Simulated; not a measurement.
LaSF: single-point calculation

LaSF (P4/nmm, 6 atoms in the cell), computed with DFT LDA, scalar-relativistic, plane waves, PAW, no spin polarisation.

The structure derives from an entry of the Crystallography Open Database. Figures and captions count atoms from 1; the log counts them from 0 in places.

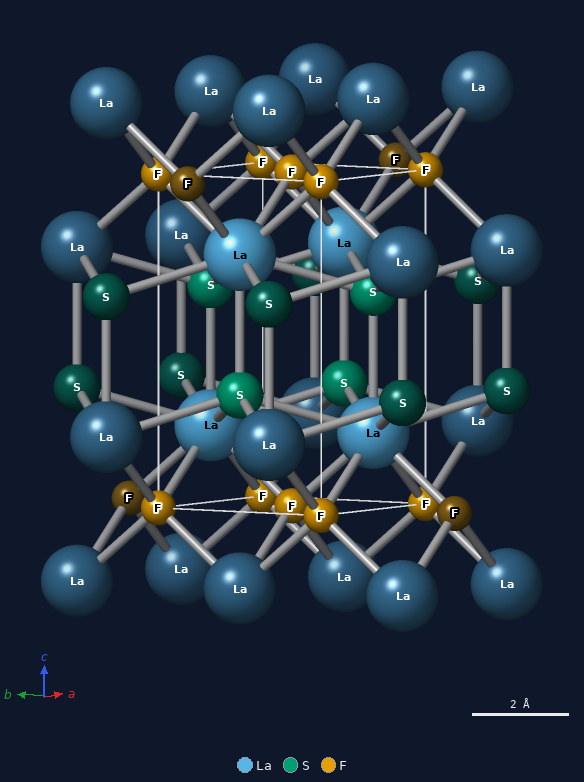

**Figure 1.** The input geometry (ball-and-stick view of the cell of the calculation, seen at an oblique angle; neighbours outside the cell are drawn fainter).

Input
```yaml
crystal:
  lattice:
    - [4.0438, 0.0, 0.0]
    - [0.0, 4.0438, 0.0]
    - [0.0, 0.0, 7.0041]
  atoms:
    - { symbol: La, position: [0.5, 0.0, 0.23005] }
    - { symbol: La, position: [0.0, 0.5, 0.76995] }
    - { symbol: S, position: [0.5, 0.0, 0.6504] }
    - { symbol: S, position: [0.0, 0.5, 0.3496] }
    - { symbol: F, position: [0.0, 0.0, 0.0] }
    - { symbol: F, position: [0.5, 0.5, 0.0] }
basis:
  ecutwfc: 420
  fft_grid_basis: typed
kpoints:
  mp_grid: { grid: [6, 6, 4] }
hamiltonian:
  xc: lda
  pseudopotentials: { kind: paw }
scf:
  occupations: { method: gaussian, width: 0.05 }
output:
  forces: true
  stress: true
  eigenvalues: true
  bader: true
  write_density: true
  volumetric_format: npy
```

Machine: 2 threads of Intel Xeon @ 2.70GHz, 189 GiB of memory available, shared host.

Run as:
```bash
dft run input.yaml --threads 2 --pin off --max-ram 4096MiB --backend cpu --events-out ev --progress --plain --runs-dir out
```

Output
```
Engine: dft, x86_64-unknown-linux-gnu
Pseudopotentials: kind: paw
Pseudopotential: La, paw, valence charge 11, recommended cutoff 420 eV (normal), La.paw
Pseudopotential: S, paw, valence charge 6, recommended cutoff 420 eV (normal), S.paw
Pseudopotential: F, paw, valence charge 7, recommended cutoff 420 eV (normal), F.paw
Functional definition: SPW92
  exchange = slater_x
  correlation = pw_c
Crystal: 6 atoms, lattice volume = 114.533 Å³
Basis set: ecut = 420 eV, 2255 PW (Γ)
Bands: 30, of which v1, the nominal top of the filled ones, is band 24 counted from 1 (23 counted from 0)
Symmetry: 16 space group operations
Space group: P4/nmm (ITA 129), of the structure as read, at distance tolerance 4.9e-5 Å
k-points: 30 of 144
Non-local potential: La, projectors of the file, l = 0: 3, l = 1: 2, l = 2: 2, l = 3: 3
Non-local potential: S, projectors of the file, l = 0: 2, l = 1: 2, l = 2: 2
Non-local potential: F, projectors of the file, l = 0: 2, l = 1: 2, l = 2: 1
PAW form: soft (Blöchl's): semilocal exchange-correlation on the pseudo side does not see the compensation charge
PAW frozen core: La, regenerated for the run's functional, and the local potential with it (the file was generated under x = pbe(κ = 0.804, μ = 0.2195149727645171), c = pbe(β = 0.06672455060314922))
PAW frozen core: S, regenerated for the run's functional, and the local potential with it (the file was generated under x = pbe(κ = 0.804, μ = 0.2195149727645171), c = pbe(β = 0.06672455060314922))
PAW frozen core: F, regenerated for the run's functional, and the local potential with it (the file was generated under x = pbe(κ = 0.804, μ = 0.2195149727645171), c = pbe(β = 0.06672455060314922))
PAW one-centre angular grid: La, 590 points (default); XC on 64 Gauss nodes
PAW one-centre angular grid: S, 110 points (default); XC on 64 Gauss nodes
PAW one-centre angular grid: F, 110 points (default); XC on 64 Gauss nodes
Initial density: superposition of atomic densities (neutral atoms: chi_scale 0, normalization atom), corrected by the library's trained network
Initial wavefunctions: pseudopotential atomic-orbital guess
Functional: x = slater, c = lda
SCF iter   1: F=—  HF=-15492.330201 eV  |F-HF|=—  |Δ(HF+E_count)|=         —  Δρ=1.34e-2  dr2=1.68e-1  ethr=1.77e-3  ⟨swp⟩=5.4  Hψ=4013  notcnv=0
preconditioner: auto → Resta (q_TF=auto, 2.360 Å⁻¹)  ε∞=5.5  [insulator: Δε(μ)=1.215 eV  Ē_g=10.349 eV  σ=0.050 eV  W_gap=1.00  n_scr=20 (ndim 8)  ℏωp=21.9 eV  f_vac=0.000  D(μ)=0.00/eV (n_scr^D=0)  ε∞_Penn≈5.5]
SCF iter   2: F=—  HF=-15492.291291 eV  |F-HF|=—  |Δ(HF+E_count)|=   3.89e-2  Δρ=4.48e-3  dr2=1.26e-2  ethr=3.50e-4  ⟨swp⟩=3.5  Hψ=2152  notcnv=0  defer=18
SCF iter   3: F=—  HF=-15492.289207 eV  |F-HF|=—  |Δ(HF+E_count)|=   2.08e-3  Δρ=1.93e-3  dr2=3.03e-3  ethr=2.63e-5  ⟨swp⟩=2.0  Hψ=1515  notcnv=0  defer=18
SCF iter   4: F=—  HF=-15492.288918 eV  |F-HF|=—  |Δ(HF+E_count)|=   2.89e-4  Δρ=8.97e-4  dr2=9.95e-4  ethr=6.31e-6  ⟨swp⟩=1.8  Hψ=969  notcnv=0  defer=18
SCF iter   5: F=—  HF=-15492.288762 eV  |F-HF|=—  |Δ(HF+E_count)|=   1.56e-4  Δρ=1.78e-4  dr2=4.58e-5  ethr=2.07e-6  ⟨swp⟩=2.0  Hψ=1062  notcnv=0  defer=18
SCF iter   6: F=—  HF=-15492.288756 eV  |F-HF|=—  |Δ(HF+E_count)|=   6.33e-6  Δρ=2.09e-5  dr2=1.15e-6  ethr=9.55e-8  ⟨swp⟩=2.1  Hψ=1556  notcnv=0  defer=18
SCF iter   7: F=-15492.288755 eV  HF=-15492.288755 eV  |F-HF|=1.12e-8  |Δ(HF+E_count)|=   2.21e-7  Δρ=3.99e-6  dr2=2.70e-8  ethr=2.08e-10  ⟨swp⟩=8.9  Hψ=5070  notcnv=0
SCF 1 converged in 7 iterations: F = -15492.288755 eV  dr2 = 2.70e-8
  greatest PAW one-centre occupation: 0.974 electrons in one spin orbital (limit 2), on the La atom at site 1 (counted from 0), in its partial waves of l = 0
SCF converged after 7 iterations
Free energy (F): -15492.288755 eV
Harris-Foulkes:  -15492.288755 eV  (|F-HF|=1.12e-8)
Internal energy: -15492.288755 eV  (E = F + TS)
E sigma→0 (E₀):  -15492.288755 eV
Fermi energy:    9.573078 eV
--- Per-component energies (eV) ---
  E_band       = -91.722834
  E_kinetic    = 1006.629655
  E_local      = -2140.011710  (includes V_loc(G=0)·N_el)
  E_nonlocal   = 409.925316
  E_hartree    = 793.387620
  E_xc         = -626.697466
  E_vxc        = -674.141617  (∫ρ·V_xc dr)
  E_paw        = -12001.552084  (= ΣΔE_a)
  E_vpaw       = -280.902367  (= ΣTr[D̂ρ^β])
  E_aug_tail   = 0.004065  (compensation charges beyond the density's cutoff)
  E_ewald      = -2935.152482
  E_core_change = 1.178331  (= ΣΔE_core)
  E_smearing   = -0.000000  (= −TS)
  E_closure    = 0.000000  (closes the sum)
  Σ components = -15492.288755   (vs F -15492.288755, Δ=0.00e0)
--- Forces (eV/Å), atoms counted from 1 ---
  atom   1  La     0.00000000     0.00000000    -0.16314812
  atom   2  La     0.00000000     0.00000000     0.16314812
  atom   3  S      0.00000000     0.00000000     0.01607595
  atom   4  S      0.00000000     0.00000000    -0.01607595
  atom   5  F     -0.00000000     0.00000000    -0.00000000
  atom   6  F     -0.00000000     0.00000000     0.00000000
  max |Σ_I F_I| component: 2.78e-17 eV/Å
--- Stress (GPa, compression-positive) ---
       -5.825264       0.000000       0.000000
        0.000000      -5.825264       0.000000
        0.000000       0.000000      -6.181757
  P = ⅓ Tr σ = -5.9441 GPa (-59.441 kbar)
--- Band table (eV; the first three rows and the last of 30) ---
  k-point 0: bands = ["-22.6423", "-22.5623", "-14.3287", "-13.9000", "-6.2262", "-6.2262", "-6.2189", "-6.1431", "-6.0636", "-6.0636", "-1.9401", "-1.7595", "3.3017", "3.3017", "3.4649", "3.6094", "4.5175", "4.5175", "6.6972", "7.6594", "7.6594", "8.8629", "8.8629", "8.9062", "10.2399", "11.4992", "11.9690", "11.9690", "11.9741", "12.0774"]
  k-point 1: bands = ["-22.6377", "-22.5671", "-14.3280", "-13.9000", "-6.3849", "-6.2129", "-6.2129", "-6.0777", "-6.0777", "-5.9651", "-1.9936", "-1.7081", "3.3112", "3.3112", "3.4614", "3.6110", "4.5025", "4.5025", "6.7230", "7.7130", "7.7130", "8.5528", "8.8148", "8.8148", "10.4132", "11.3175", "11.9736", "11.9736", "11.9890", "12.0150"]
  k-point 2: bands = ["-22.6324", "-22.5725", "-14.3273", "-13.9000", "-6.4641", "-6.1960", "-6.1960", "-6.0954", "-6.0954", "-5.8738", "-2.0355", "-1.6683", "3.3210", "3.3210", "3.4582", "3.6099", "4.4873", "4.4873", "6.7856", "7.7725", "7.7725", "8.2002", "8.7604", "8.7604", "10.7856", "10.9305", "11.9790", "11.9790", "11.9897", "12.0244"]
  k-point 29: bands = ["-22.5191", "-22.5191", "-14.2301", "-14.2301", "-6.5536", "-6.5536", "-6.3317", "-6.3317", "-6.1406", "-6.1406", "-1.7766", "-1.7766", "3.1210", "3.1210", "4.0096", "4.0096", "4.6475", "4.6475", "6.4925", "6.4925", "7.8687", "7.8687", "8.4159", "8.4159", "11.8710", "11.8710", "11.9798", "11.9798", "12.0164", "12.0164"]
--- Bader charges: 6 sites ---
  site symbol  charge [e]  shift [e]
     0     La      1.9841     0.0000
     1     La      1.9841     0.0000
     2      S     -1.1733     0.0000
     3      S     -1.1732     0.0000
     4      F     -0.8109     0.0000
     5      F     -0.8109     0.0000
  estimated error of the sums over rays = 6.1e-4 e
```

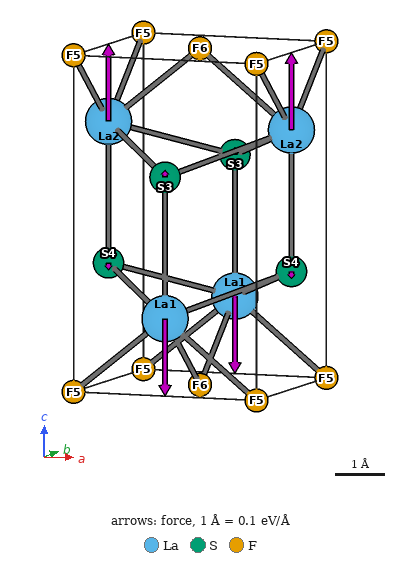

**Figure 2.** Forces on the atoms as pink arrows (ball-and-stick view of the cell of the calculation, seen slightly off an axis; atoms are numbered from 1 in the order of the input). The largest act on La1, La2 (0.16 eV/Å). The geometry is not a stationary point of this energy.

Key numbers

| quantity | value |
| --- | --- |
| outcome | converged |
| space group (tolerance 0.01 Å) | P4/nmm (129) |
| electrons treated | 48 |
| free energy | −15492.2888 eV |
| Fermi energy | 9.573 eV |
| gap on the k-point mesh | 1.33 eV |
| pressure | −5.94 GPa |
| largest force (length of the vector) | 0.163 eV/Å |
| wall time | 17 s (CPU time 34 s) |
| peak memory | 0.44 GiB |

The cell is under a tension of 5.9 GPa at this level, so it is not at its equilibrium volume.
